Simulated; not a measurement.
# Charge state −1 of Pb_B in AlBO3 (R-3c)

One charge state (−1) of a substitutional impurity in AlBO3 (R-3c), run in a cell of 80 host atoms with 1 B taken out and 1 Pb put in.

Program: an electronic-structure code. Level of theory: plane-wave PAW DFT, PBEsol, HSE06 and PBE0 form with 0.308 exact exchange; relaxation and single points of a defect supercell at fixed charge in a uniform background. Results are calculated unless marked as measured.

## 1. Starting point

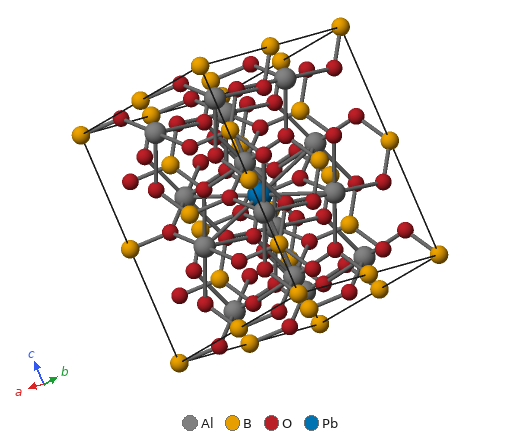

Start, viewed slightly off an axis; aluminium grey, boron orange, oxygen red, lead blue. Bonds to atoms that aren't drawn are left out. Some periodic images of atoms are drawn too.

The cell holds 80 atoms: 16 Al, 15 B, 48 O and 1 Pb. Cell: a = 10.516 Å, b = 10.516 Å, c = 10.516 Å, α = 50.4°, β = 50.4°, γ = 50.4°. It derives from AlBO3 (space group R-3c). Nearest the centre at fractional (0.625, 0.625, 0.125): Pb63 at 0.00 Å, O80 at 1.38 Å, O45 at 1.38 Å, O26 at 1.38 Å, O79 at 2.76 Å, O68 at 2.76 Å, O67 at 2.76 Å, O28 at 2.76 Å. The cell carries charge −1.

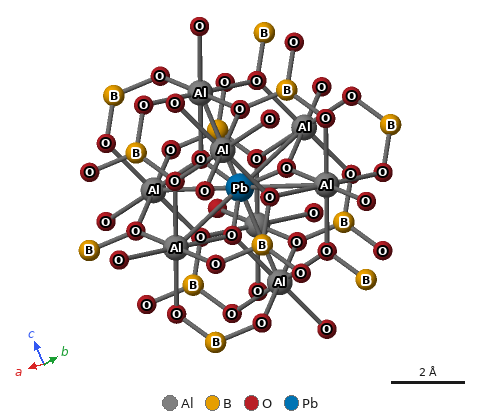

The atoms within 5 Å of the centre.

Structure file:

```xyz
80
Lattice="4.4753 2.5838 9.1583 -4.4753 2.5838 9.1583 0.0000 -5.1676 9.1583" Properties=species:S:1:pos:R:3 pbc="T T T"
Al    0.0000    0.0000    0.0000
Al    0.0000    0.0000    6.8687
B     0.0000    0.0000    3.4343
B     0.0000    0.0000   10.3030
O    -1.5468    0.0953    8.0135
O     0.8559    1.2919    8.0135
O    -0.6909    1.3872    5.7239
O     1.5468   -0.0953    5.7239
O    -0.8559   -1.2919    5.7239
O     0.6909   -1.3872    8.0135
Al    0.0000   -2.5838    4.5791
Al    0.0000   -2.5838   11.4478
B     0.0000   -2.5838    8.0135
B     0.0000   -2.5838   14.8822
O    -1.5468   -2.4885   12.5926
O     0.8559   -1.2919   12.5926
O    -0.6909   -1.1966   10.3030
O     1.5468   -2.6791   10.3030
O    -0.8559   -3.8757   10.3030
O     0.6909   -3.9710   12.5926
Al   -2.2377    1.2919    4.5791
Al   -2.2377    1.2919   11.4478
B    -2.2377    1.2919    8.0135
B    -2.2377    1.2919   14.8822
O    -3.7845    1.3872   12.5926
O    -1.3817    2.5838   12.5926
O    -2.9285    2.6791   10.3030
O    -0.6909    1.1966   10.3030
O    -3.0936    0.0000   10.3030
O    -1.5468   -0.0953   12.5926
Al   -2.2377   -1.2919    9.1583
Al   -2.2377   -1.2919   16.0270
B    -2.2377   -1.2919   12.5926
B    -2.2377   -1.2919   19.4613
O    -3.7845   -1.1966   17.1717
O    -1.3817    0.0000   17.1717
O    -2.9285    0.0953   14.8822
O    -0.6909   -1.3872   14.8822
O    -3.0936   -2.5838   14.8822
O    -1.5468   -2.6791   17.1717
Al    2.2377    1.2919    4.5791
Al    2.2377    1.2919   11.4478
B     2.2377    1.2919    8.0135
B     2.2377    1.2919   14.8822
O     0.6909    1.3872   12.5926
O     3.0936    2.5838   12.5926
O     1.5468    2.6791   10.3030
O     3.7845    1.1966   10.3030
O     1.3817    0.0000   10.3030
O     2.9285   -0.0953   12.5926
Al    2.2377   -1.2919    9.1583
Al    2.2377   -1.2919   16.0270
B     2.2377   -1.2919   12.5926
B     2.2377   -1.2919   19.4613
O     0.6909   -1.1966   17.1717
O     3.0936    0.0000   17.1717
O     1.5468    0.0953   14.8822
O     3.7845   -1.3872   14.8822
O     1.3817   -2.5838   14.8822
O     2.9285   -2.6791   17.1717
Al    0.0000    2.5838    9.1583
Al    0.0000    2.5838   16.0270
Pb    0.0000    2.5838   12.5926
B     0.0000    2.5838   19.4613
O    -1.5468    2.6791   17.1717
O     0.8559    3.8757   17.1717
O    -0.6909    3.9710   14.8822
O     1.5468    2.4885   14.8822
O    -0.8559    1.2919   14.8822
O     0.6909    1.1966   17.1717
Al    0.0000    0.0000   13.7374
Al    0.0000    0.0000   20.6061
B     0.0000    0.0000   17.1717
B     0.0000    0.0000   24.0404
O    -1.5468    0.0953   21.7509
O     0.8559    1.2919   21.7509
O    -0.6909    1.3872   19.4613
O     1.5468   -0.0953   19.4613
O    -0.8559   -1.2919   19.4613
O     0.6909   -1.3872   21.7509
```

Known beforehand: the electronic dielectric constant, (3.35, 3.35, 3.06), and the static one, (8.63, 8.63, 8.51), computed on the host (DFPT, PBEsol).

The cell's shortest repeat is 9.0 Å.

## 2. Geometry, PBEsol

Each atom starts 0.05 Å or so off its site in a random direction: a symmetric start keeps its symmetry, and would miss off-centre moves and Jahn–Teller distortions. Forces are taken at one point at (¼, ¼, ¼). The cell holds 1 electron more than the neutral one, with a uniform background that keeps it neutral on the whole.

Input file qm1.relax/input.yaml:

```yaml
crystal:
  lattice:
    - [2.23765212, 1.29190906, 4.57913253]
    - [-2.23765212, 1.29190906, 4.57913253]
    - [0.0, -2.58381811, 4.57913253]
  atoms:
    - { symbol: Al, position: [0.0, 0.0, 0.0] }
    - { symbol: Al, position: [0.5, 0.5, 0.5] }
    - { symbol: B, position: [0.25, 0.25, 0.25] }
    - { symbol: B, position: [0.75, 0.75, 0.75] }
    - { symbol: O, position: [0.25, 0.941263, 0.558737] }
    - { symbol: O, position: [0.941263, 0.558737, 0.25] }
    - { symbol: O, position: [0.441263, 0.75, 0.058737] }
    - { symbol: O, position: [0.75, 0.058737, 0.441263] }
    - { symbol: O, position: [0.058737, 0.441263, 0.75] }
    - { symbol: O, position: [0.558737, 0.25, 0.941263] }
  supercell: [2, 2, 2]
  defects: [{ substitution: { at: 62, symbol: Pb } }]
total_charge: -1
basis:
  ecutwfc: 420
  xc_grid: 2
hamiltonian:
  xc: pbesol
kpoints:
  mp_grid: { grid: [1, 1, 1], shift: [0.25, 0.25, 0.25] }
scf:
  occupations: { method: fixed }
  max_iter: 100
output:
  forces: true
  charged_corrections:
    epsilon: [3.35, 3.35, 3.06]
    static_epsilon: [8.63, 8.63, 8.51]
    defect_position: [0.625, 0.625, 0.125]
relax:
  f_tol: 0.02
  max_steps: 60
  random_displacement: { amplitude: 0.05, seed: 9466 }
checkpoint:
  write: "../qm1.relax.run"
  compress: false
  write_wavefunctions: true
  write_every: 100000
```

Command:

```sh
> dft run input.yaml --threads 32 --pin off --max-ram 84787MiB --backend cuda --events-out ev --progress --plain --runs-dir out --max-vram 78GiB
```

Numbers of over 12 decimals in the logs are rounded to 6 here.

Output:

```text
[... repeated set-up lines and file paths are left out, and long positions are rounded to six places ...]
Engine: dft, aarch64-unknown-linux-gnu
Pseudopotentials: kind: paw
Pseudopotential: Al, paw, valence charge 3, recommended cutoff 420 eV (normal), Al.paw
Pseudopotential: B, paw, valence charge 3, recommended cutoff 420 eV (normal), B.paw
Pseudopotential: O, paw, valence charge 6, recommended cutoff 420 eV (normal), O.paw
Pseudopotential: Pb, paw, valence charge 14, recommended cutoff 420 eV (normal), Pb.paw
Functional definition: PBEsol
  exchange = pbesol_x
  correlation = pbesol_c
device memory: the entry about to start is reckoned to put 3.3 GiB on a device that reports 174.1 GiB free (of which the cap on the GPU budget leaves the run 78.0 GiB)
GPU FFT provider: cuFFT
GPU libraries: cuBLAS 13.8.1, cuFFT 12.4.0, cuSOLVER 12.3.2
GPU matrix products: emulated (plane waves: as basis.precision tells), large ones in fixed point in workspaces of 1.00 GiB
Crystal: 80 atoms, lattice volume = 635.403 Å³
Basis set: ecut = 420 eV, 12439 PW (Γ), exchange–correlation on 144×144×144 points (8 copies of the dense FFT grid, shifted against one another)
Bands: 278, of which v1, the nominal top of the filled ones, is band 198 counted from 1 (197 counted from 0)
Symmetry: 1 space group operations
k-points: 1
Non-local potential: Al, projectors of the file, l = 0: 2, l = 1: 2, l = 2: 1
Non-local potential: B, projectors of the file, l = 0: 2, l = 1: 2, l = 2: 1
Non-local potential: O, projectors of the file, l = 0: 2, l = 1: 2, l = 2: 1
Non-local potential: Pb, projectors of the file, l = 0: 2, l = 1: 2, l = 2: 2, l = 3: 2
PAW form: soft (Blöchl's): semilocal exchange-correlation on the pseudo side does not see the compensation charge
PAW frozen core: Al, regenerated for the run's functional, and the local potential with it (the file was generated under x = pbe(κ = 0.804, μ = 0.219515), c = pbe(β = 0.066725))
PAW frozen core: B, regenerated for the run's functional, and the local potential with it (the file was generated under x = pbe(κ = 0.804, μ = 0.219515), c = pbe(β = 0.066725))
PAW frozen core: O, regenerated for the run's functional, and the local potential with it (the file was generated under x = pbe(κ = 0.804, μ = 0.219515), c = pbe(β = 0.066725))
PAW frozen core: Pb, regenerated for the run's functional, and the local potential with it (the file was generated under x = pbe(κ = 0.804, μ = 0.219515), c = pbe(β = 0.066725))
PAW one-centre angular grid: Al, 110 points (default); XC on 64 Gauss nodes
PAW one-centre angular grid: B, 110 points (default); XC on 64 Gauss nodes
PAW one-centre angular grid: O, 110 points (default); XC on 64 Gauss nodes
PAW one-centre angular grid: Pb, 590 points (default); XC on 64 Gauss nodes
Initial density: superposition of atomic densities (neutral atoms scaled as one to the charged cell's electrons: chi_scale 0, normalization atom), corrected by the library's trained network
Initial wavefunctions: pseudopotential atomic-orbital guess
GPU buffer pool allocated for 373248 grid points (all kernels)
GPU transforms: local potential and band sums: pruned to the plane-wave sphere, on 72×72×72
Functional: x = pbesol(κ = 0.804, μ = 0.123457), c = pbesol(β = 0.046)
SCF iter   1: F=—  HF=-49388.273940 eV  |Δ(HF+E_count)|=         —  Δρ=2.93e-2  dr2=9.03e0  Hψ=1609
preconditioner: auto → Resta (q_TF=auto, 2.522 Å⁻¹)  ε∞=3.7  [insulator: Δε(μ)=0.359 eV  Ē_g=17.740 eV  n_scr=180 (ndim 8)  ℏωp=29.1 eV  f_vac=0.000  ε∞_Penn≈3.7]
SCF iter   2: F=—  HF=-49386.414435 eV  |Δ(HF+E_count)|=    1.86e0  Δρ=9.66e-3  dr2=6.05e-1  Hψ=645
SCF iter   3: F=—  HF=-49386.338376 eV  |Δ(HF+E_count)|=   7.61e-2  Δρ=4.02e-3  dr2=1.18e-1  Hψ=444
SCF iter   4: F=—  HF=-49386.320016 eV  |Δ(HF+E_count)|=   1.84e-2  Δρ=2.13e-3  dr2=3.93e-2  Hψ=555
SCF iter   5: F=—  HF=-49386.313610 eV  |Δ(HF+E_count)|=   6.41e-3  Δρ=6.77e-4  dr2=3.00e-3  Hψ=559
SCF iter   6: F=—  HF=-49386.313992 eV  |Δ(HF+E_count)|=   3.83e-4  Δρ=1.91e-4  dr2=2.05e-4  Hψ=623
SCF iter   7: F=—  HF=-49386.314022 eV  |Δ(HF+E_count)|=   2.99e-5  Δρ=6.33e-5  dr2=2.91e-5  Hψ=566
SCF iter   8: F=-49386.314021 eV  HF=-49386.314022 eV  |Δ(HF+E_count)|=   3.99e-7  Δρ=2.14e-5  dr2=2.49e-6  Hψ=1176
SCF 1 converged in 8 iterations: F = -49386.314021 eV  dr2 = 2.49e-6
  greatest PAW one-centre occupation: 1.000 electrons in one spin orbital (limit 2), on the Pb atom at site 62 (counted from 0), in its partial waves of l = 2
relax step   1: F+E_penalty+E_count = -49386.31402089 eV  Δ(F+E_penalty+E_count) = +0.000e0 eV  max|allowed force component| = 7.289e1 eV/Å  Δτ_max = 0.0000 Å  (8 SCF iters, dr2 threshold 1.00e-5 eV, accepted)
[... the SCF cycles and remarks between the steps are left out from here to the last step ...]
relax step   2: F+E_penalty+E_count = -49416.30678715 eV  Δ(F+E_penalty+E_count) = -2.999e1 eV  max|allowed force component| = 3.003e1 eV/Å  Δτ_max = 0.1950 Å  (6 SCF iters, dr2 threshold 1.00e-4 eV, accepted)
relax step   3: F+E_penalty+E_count = -49429.67755074 eV  Δ(F+E_penalty+E_count) = -1.337e1 eV  max|allowed force component| = 1.176e1 eV/Å  Δτ_max = 0.1925 Å  (7 SCF iters, dr2 threshold 1.00e-4 eV, accepted)
relax step   4: F+E_penalty+E_count = -49434.82407686 eV  Δ(F+E_penalty+E_count) = -5.147e0 eV  max|allowed force component| = 3.944e0 eV/Å  Δτ_max = 0.1961 Å  (7 SCF iters, dr2 threshold 1.00e-4 eV, accepted)
relax step   5: F+E_penalty+E_count = -49436.20033241 eV  Δ(F+E_penalty+E_count) = -1.376e0 eV  max|allowed force component| = 7.447e-1 eV/Å  Δτ_max = 0.2000 Å  (6 SCF iters, dr2 threshold 1.00e-4 eV, accepted)
relax step   6: F+E_penalty+E_count = -49436.36757245 eV  Δ(F+E_penalty+E_count) = -1.672e-1 eV  max|allowed force component| = 5.699e-1 eV/Å  Δτ_max = 0.2000 Å  (6 SCF iters, dr2 threshold 3.47e-5 eV, accepted)
relax step   7: F+E_penalty+E_count = -49436.39445557 eV  Δ(F+E_penalty+E_count) = -2.688e-2 eV  max|allowed force component| = 8.796e-1 eV/Å  Δτ_max = 0.1264 Å  (6 SCF iters, dr2 threshold 2.03e-5 eV, accepted)
relax step   8: F+E_penalty+E_count = -49436.51847681 eV  Δ(F+E_penalty+E_count) = -1.240e-1 eV  max|allowed force component| = 4.227e-1 eV/Å  Δτ_max = 0.0520 Å  (5 SCF iters, dr2 threshold 1.00e-4 eV, accepted)
relax step   9: F+E_penalty+E_count = -49436.67581845 eV  Δ(F+E_penalty+E_count) = -1.573e-1 eV  max|allowed force component| = 4.842e-1 eV/Å  Δτ_max = 0.1850 Å  (6 SCF iters, dr2 threshold 4.13e-5 eV, accepted)
relax step  10: F+E_penalty+E_count = -49436.58472477 eV  Δ(F+E_penalty+E_count) = +9.109e-2 eV  max|allowed force component| = 2.312e0 eV/Å  Δτ_max = 0.1230 Å  (6 SCF iters, dr2 threshold 5.41e-5 eV, rejected (line search))
relax step  11: F+E_penalty+E_count = -49436.79723120 eV  Δ(F+E_penalty+E_count) = -1.214e-1 eV  max|allowed force component| = 3.317e-1 eV/Å  Δτ_max = 0.0615 Å  (9 SCF iters, accepted)
relax step  12: F+E_penalty+E_count = -49436.95198703 eV  Δ(F+E_penalty+E_count) = -1.548e-1 eV  max|allowed force component| = 3.493e-1 eV/Å  Δτ_max = 0.0975 Å  (5 SCF iters, dr2 threshold 5.16e-5 eV, accepted)
relax step  13: F+E_penalty+E_count = -49437.05010539 eV  Δ(F+E_penalty+E_count) = -9.812e-2 eV  max|allowed force component| = 2.841e-1 eV/Å  Δτ_max = 0.1500 Å  (5 SCF iters, dr2 threshold 5.73e-5 eV, accepted)
relax step  14: F+E_penalty+E_count = -49437.07654697 eV  Δ(F+E_penalty+E_count) = -2.644e-2 eV  max|allowed force component| = 2.881e-1 eV/Å  Δτ_max = 0.0640 Å  (5 SCF iters, dr2 threshold 5.34e-5 eV, accepted)
relax step  15: F+E_penalty+E_count = -49437.08219563 eV  Δ(F+E_penalty+E_count) = -5.649e-3 eV  max|allowed force component| = 2.453e-1 eV/Å  Δτ_max = 0.0276 Å  (5 SCF iters, dr2 threshold 5.49e-5 eV, accepted)
relax step  16: F+E_penalty+E_count = -49437.09877788 eV  Δ(F+E_penalty+E_count) = -1.658e-2 eV  max|allowed force component| = 1.367e-1 eV/Å  Δτ_max = 0.0299 Å  (5 SCF iters, dr2 threshold 4.36e-5 eV, accepted)
relax step  17: F+E_penalty+E_count = -49437.10027439 eV  Δ(F+E_penalty+E_count) = -1.497e-3 eV  max|allowed force component| = 7.802e-2 eV/Å  Δτ_max = 0.0216 Å  (5 SCF iters, dr2 threshold 5.81e-6 eV, accepted)
relax step  18: F+E_penalty+E_count = -49437.10145410 eV  Δ(F+E_penalty+E_count) = -1.180e-3 eV  max|allowed force component| = 3.410e-2 eV/Å  Δτ_max = 0.0178 Å  (5 SCF iters, dr2 threshold 1.89e-6 eV, accepted)
SCF iter   1: F=—  HF=-49437.100341 eV  |Δ(HF+E_count)|=         —  Δρ=4.66e-4  dr2=9.67e-4  Hψ=548
SCF iter   2: F=—  HF=-49437.100081 eV  |Δ(HF+E_count)|=   2.60e-4  Δρ=2.38e-4  dr2=2.16e-4  Hψ=436
SCF iter   3: F=—  HF=-49437.100008 eV  |Δ(HF+E_count)|=   7.26e-5  Δρ=7.92e-5  dr2=2.95e-5  Hψ=360
SCF iter   4: F=—  HF=-49437.101788 eV  |Δ(HF+E_count)|=   1.78e-3  Δρ=2.16e-5  dr2=1.79e-6  Hψ=391
SCF iter   5: F=—  HF=-49437.101788 eV  |Δ(HF+E_count)|=   1.96e-7  Δρ=5.36e-6  dr2=1.60e-7  Hψ=359
SCF iter   6: F=-49437.101788 eV  HF=-49437.101788 eV  |Δ(HF+E_count)|=   1.44e-8  Δρ=2.71e-6  dr2=3.65e-8  Hψ=835
SCF 19 converged in 6 iterations: F = -49437.101788 eV  dr2 = 3.65e-8
relax step  19: F+E_penalty+E_count = -49437.10178758 eV  Δ(F+E_penalty+E_count) = -3.335e-4 eV  max|allowed force component| = 1.158e-2 eV/Å  Δτ_max = 0.0068 Å  (6 SCF iters, accepted)
NSCF: frozen V_eff on 1 k-points
the band table was solved once a step of the walk had ended and its energy, with any forces and stress, was formed, with the checks that follow a solve (1687 applications of the Hamiltonian). They found nothing against the state; [...]
SCF converged after 6 iterations
Free energy (F): -49437.101788 eV
Harris-Foulkes:  -49437.101788 eV  (|F-HF|=2.54e-8)
Internal energy: -49437.101788 eV  (E = F + TS)
E sigma→0 (E₀):  -49437.101788 eV
Fermi energy:    9.975328 eV
--- Per-component energies (eV) ---
  E_band       = 134.988886
  E_kinetic    = 10039.489231
  E_local      = -17224.595345  (includes V_loc(G=0)·N_el)
  E_nonlocal   = 3010.427151
  E_hartree    = 6120.958107
  E_xc         = -4881.791059
  E_vxc        = -5733.975877  (∫ρ·V_xc dr)
  E_paw        = -26019.939935  (= ΣΔE_a)
  E_vpaw       = -2198.395380  (= ΣTr[D̂ρ^β])
  E_aug_tail   = 0.122663  (compensation charges beyond the density's cutoff)
  E_ewald      = -20484.055426
  E_core_change = 2.282825  (= ΣΔE_core)
  E_smearing   = -0.000000  (= −TS)
  E_closure    = 0.000000  (closes the sum)
  E_deformation_potential = -17.730812  (in the stress; not in F)
  Σ components = -49437.101788   (vs F -49437.101788, Δ=0.00e0)
--- Forces (eV/Å), atoms counted from 1 ---
  atom   1  Al    -0.00010089     0.00076187    -0.00191768
  atom   2  Al     0.00502290    -0.00081486    -0.00084133
  [... 4 atoms left out ...]
  [... 74 more lines of this table ...]
  max |Σ_I F_I| component: 3.02e-5 eV/Å
--- Charged-cell corrections in eV (Makov–Payne, q = -1.000 e, ε = [8.630, 8.630, 8.510]) ---
  F (periodic)     = -49437.101788  (uncorrected; the corrections below are reported, never added to it)
  E_corr1          = +0.278857  (monopole, q²α_M/2ε̄L, of the cell on which ε is isotropic)
  F Makov-Payne    = -49436.822930  (F + E_corr1; no measured alignment; for a localised charge, not one spread in a band: unchecked)
  no potential alignment in this run, which stands beside a crystal: run the host's input off dft write-host-input, and read the two finished runs by dft place-levels (neither reads a slab, a wire or a sheet, whose cell leaves a vacuum)
--- Band table (eV) ---
  k-point 0: bands = ["-12.7338", "-12.3347", "-11.8778", "-11.7289", "-11.6869", "-11.6545", "-11.6276", "-11.6084", "-11.5494", [... rest cut ...]
--- Relaxed structure (19 steps of the walk, 18 accepted, 0 SCFs on fresh bases) ---
  F+E_penalty+E_count = -49437.10178758 eV   max|allowed force component| = 1.158e-2 eV/Å
  atoms:
    - { symbol: Al, position: [0.001112, 0.001446, -0.004150] }
    - { symbol: Al, position: [0.250038, 0.252977, 0.250305] }
    [... 4 atoms left out ...]
  [... 74 more lines of this table ...]
```

The job ended after 12 s (1 × NVIDIA GB200 with 32 threads of Arm Neoverse V2, shared host; peak memory 1.4 GiB; 69 s of CPU time).

The steps of the relaxation:

```csv
step,energy less that of the first step (eV),largest force component (eV/Å)
1,0.0000,72.8877
2,-29.9928,30.0271
3,-43.3635,11.7634
4,-48.5101,3.9442
5,-49.8863,0.7447
6,-50.0536,0.5698
7,-50.0804,0.8796
8,-50.2045,0.4227
9,-50.3618,0.4842
10,-50.2707,2.3121
11,-50.4832,0.3317
12,-50.6380,0.3493
13,-50.7361,0.2841
14,-50.7625,0.2881
15,-50.7682,0.2453
16,-50.7848,0.1367
17,-50.7863,0.0780
18,-50.7874,0.0341
19,-50.7878,0.0116
```

Relaxation step 10 was tried and not accepted.

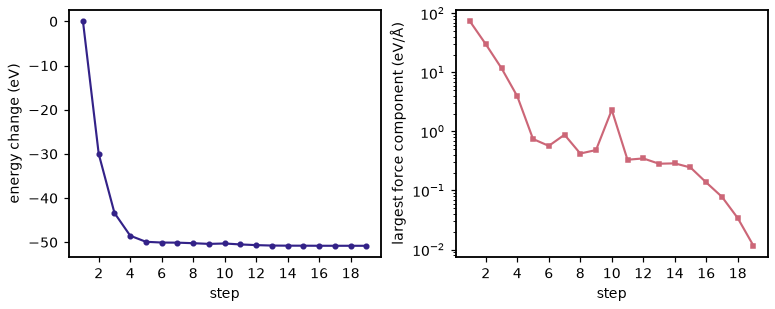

Energy and largest force along the relaxation.

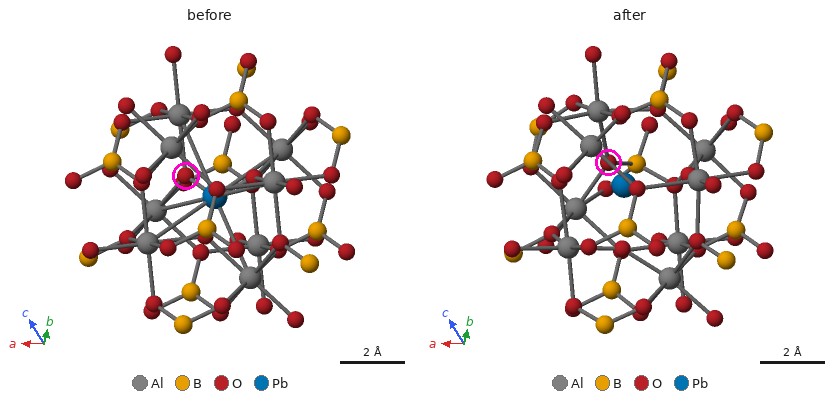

Before and after: the atoms that start within 5 Å of the centre. O45, which moves most, is ringed if it is among them.

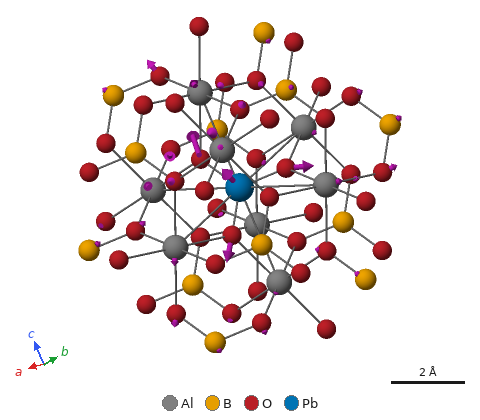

Displacements in the relaxation from the typed sites near the centre, exaggerated, the mean shift taken out; the longest in the cell stands for 1.10 Å.

The atoms that moved most (Å, from the sites as typed, ahead of the random displacement, the mean shift of all atoms taken out):

```csv
atom,dx,dy,dz,length
O45,-0.028,-0.866,-0.678,1.101
Pb63,0.135,-0.237,0.434,0.513
O26,-0.451,0.117,-0.102,0.478
O80,0.258,0.392,-0.059,0.473
B4,0.131,0.115,0.282,0.331
O49,0.089,0.042,-0.314,0.329
O16,0.081,-0.265,0.132,0.307
Al71,0.037,-0.213,-0.085,0.232
```

The largest force component ends at 0.0116 eV/Å, within the tolerance of 0.02 eV/Å. The energy fell by 50.79 eV, counted from the randomly displaced start.

Neighbours of Pb63 at the end:

```csv
atom,distance (Å)
O80,2.059
O26,2.070
O45,2.202
O68,2.496
O69,2.511
O67,2.587
Al71,2.637
Al21,2.846
O46,2.864
```

Among the atoms that came to bonding distance: O45–B4 1.49 Å (from 2.76).

(Part 1 of 2 ends here.)

[Logs are printed without paths, hosts, clocks, repeated set-up lines and the standing remarks that a program may print on its own settings, such as how far it seeks lower states.]

[Hosts, paths, dates, database ids (printed as entryN), source tags and the programs' standing remarks are cut or masked in the printed files.]

[A defect's name tells the site on which it was built; relaxed atoms can leave that site.]

[For some hosts the program warned that the k-mesh of the response run may be too coarse for force constants and the static dielectric constant; such warnings are not shown here.]
